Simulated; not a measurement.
# Single-point calculation of LiW₁₂S₂₄ (charge +1) (part 1 of 4)

- system: LiW₁₂S₂₄ (defect cell, 37 atoms in the cell, total charge +1)
- method: DFT PBE, scalar-relativistic, plane waves, PAW, spin-polarised

The structure derives from a Materials Project entry. Figures and captions count atoms from 1; the log counts them from 0 in places.

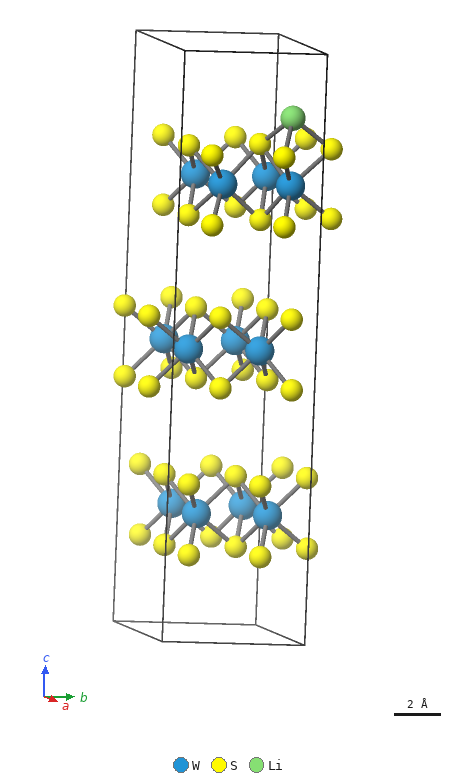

Fig. 1: The structure (ball-and-stick view of the cell of the calculation, with the vacuum cut short, seen slightly off an axis; bonded neighbours outside the cell are drawn too). An atom can appear more than once, as a periodic image.

**Input file**
```yaml
crystal:
  lattice:
    - [-3.182954, -5.513038, 0.0]
    - [3.182954, -5.513038, 0.0]
    - [-1.591477, -2.756519, 28.532218]
  atoms:
    - { symbol: W, position: [0.8335063679, 0.6636293962, 0.6598106379] }
    - { symbol: W, position: [0.3334435371, 0.6636424729, 0.6598001899] }
    - { symbol: W, position: [0.8335263113, 0.1635557115, 0.6597997968] }
    - { symbol: W, position: [0.3334809368, 0.163592241, 0.6598054582] }
    - { symbol: W, position: [0.8578731612, 0.3504013423, 0.9226122248] }
    - { symbol: W, position: [0.3657347969, 0.3271336859, 0.9226511425] }
    - { symbol: W, position: [0.8631960156, 0.8246526782, 0.9228794601] }
    - { symbol: W, position: [0.3890844133, 0.8191370925, 0.9226166142] }
    - { symbol: W, position: [0.6352274489, 0.332179327, 0.3937610221] }
    - { symbol: W, position: [0.1352125984, 0.3322019131, 0.3937611263] }
    - { symbol: W, position: [0.6352542736, 0.8321557596, 0.3937614427] }
    - { symbol: W, position: [0.1352195961, 0.8321585973, 0.3937614733] }
    - { symbol: S, position: [0.6736919679, 0.6647831324, 0.9822076216], spin: 0.2 }
    - { symbol: S, position: [0.1789631651, 0.6622758239, 0.9770652312], spin: 0.2 }
    - { symbol: S, position: [0.6737098214, 0.1675465359, 0.9770572486], spin: 0.2 }
    - { symbol: S, position: [0.1717271408, 0.1603313161, 0.977199187] }
    - { symbol: S, position: [0.9410400752, 0.6655062968, 0.4488070504] }
    - { symbol: S, position: [0.4410424421, 0.6655060422, 0.4488006777] }
    - { symbol: S, position: [0.941042277, 0.1655082359, 0.4487992916] }
    - { symbol: S, position: [0.4410425656, 0.1655085589, 0.4487983926] }
    - { symbol: S, position: [0.9726304652, 0.3302712748, 0.7148500573] }
    - { symbol: S, position: [0.4726380364, 0.3302678296, 0.7148475473] }
    - { symbol: S, position: [0.9726303768, 0.8302792788, 0.7148538253] }
    - { symbol: S, position: [0.4726357606, 0.8302720171, 0.7148513584] }
    - { symbol: S, position: [0.7349443427, 0.6670345524, 0.8640937416] }
    - { symbol: S, position: [0.2288861919, 0.6645690269, 0.8685081846] }
    - { symbol: S, position: [0.7302685757, 0.1631917908, 0.8685159355] }
    - { symbol: S, position: [0.2253328605, 0.1594465646, 0.8683003985] }
    - { symbol: S, position: [0.996069883, 0.6655072926, 0.3387453444] }
    - { symbol: S, position: [0.4960670943, 0.6655070579, 0.3387514014] }
    - { symbol: S, position: [0.9960658683, 0.1655075774, 0.3387527562] }
    - { symbol: S, position: [0.4960656841, 0.1655071111, 0.3387533473] }
    - { symbol: S, position: [0.5276690173, 0.3302749856, 0.6047932434] }
    - { symbol: S, position: [0.0276573439, 0.3302854937, 0.6047866761] }
    - { symbol: S, position: [0.5276815355, 0.8302660622, 0.6047857949] }
    - { symbol: S, position: [0.0276673188, 0.8302746009, 0.6047766368] }
    - { symbol: Li, position: [0.8225903458, 0.8370746873, 0.028951003], spin: 0.2 }
magnetization:
  spin_polarized: true
total_charge: 1
basis:
  ecutwfc: 420
  fft_grid_basis: typed
kpoints:
  mp_grid: { grid: [2, 2, 2] }
hamiltonian:
  xc: pbe
  pseudopotentials: { kind: paw }
scf:
  occupations: { method: gaussian, width: 0.05 }
output:
  forces: true
  stress: false
  eigenvalues: true
  bader: true
  write_density: true
  volumetric_format: npy
  populations: true
```

Hardware: 4 threads of AMD EPYC (Zen 5), 32 GiB of memory available, shared host.

Run as:
```bash
dft run input.yaml --threads 4 --pin off --max-ram 10240MiB --backend cpu --events-out ev --progress --plain --runs-dir out
```

**Output**
```
Engine: dft, x86_64-unknown-linux-gnu
Pseudopotentials: kind: paw
Pseudopotential: W, paw, valence charge 14, recommended cutoff 420 eV (normal), W.paw
Pseudopotential: S, paw, valence charge 6, recommended cutoff 420 eV (normal), S.paw
Pseudopotential: Li, paw, valence charge 3, recommended cutoff 420 eV (normal), Li.paw
Functional definition: PBE
  parameter kappa = 0.804
  parameter beta = 0.06672455060314922
  exchange = pbe_x(kappa = kappa, mu = beta*pi^2/3)
  correlation = pbe_c(beta = beta)
Crystal: 37 atoms, lattice volume = 1001.352 Å³
Basis set: ecut = 420 eV, 19635 PW (Γ), exchange–correlation on 90×90×384 points (8 copies of the dense FFT grid, shifted against one another)
Bands: 195, of which v1, the nominal top of the filled ones, is band 157 counted from 1 (156 counted from 0)
Symmetry: 1 space group operations
Space group: P1 (ITA 1), of the structure as read, at distance tolerance 1.0e-4 Å
Magnetic group: BNS 1.1 (UNI 1), of the structure as read, at distance tolerance 1.0e-4 Å
k-points: 8
Non-local potential: W, projectors of the file, l = 0: 3, l = 1: 2, l = 2: 2, l = 3: 1
Non-local potential: S, projectors of the file, l = 0: 2, l = 1: 2, l = 2: 2
Non-local potential: Li, projectors of the file, l = 0: 3, l = 1: 2, l = 2: 1
PAW form: soft (Blöchl's): semilocal exchange-correlation on the pseudo side does not see the compensation charge
PAW one-centre angular grid: W, 590 points (default); XC on 64 Gauss nodes
PAW one-centre angular grid: S, 110 points (default); XC on 64 Gauss nodes
PAW one-centre angular grid: Li, 110 points (default); XC on 64 Gauss nodes
Starting moments: Σ|m| = 0.8 μB on 4 of 37 sites
Initial wavefunctions: pseudopotential atomic-orbital guess
Functional: x = pbe(κ = 0.804, μ = 0.2195149727645171), c = pbe(β = 0.06672455060314922)
```

The run behind this (37 atoms in its input) took 2.3 min of wall time on 4 threads of AMD EPYC 9R45 (Zen 5). The machine was shared, and the program was a development build.
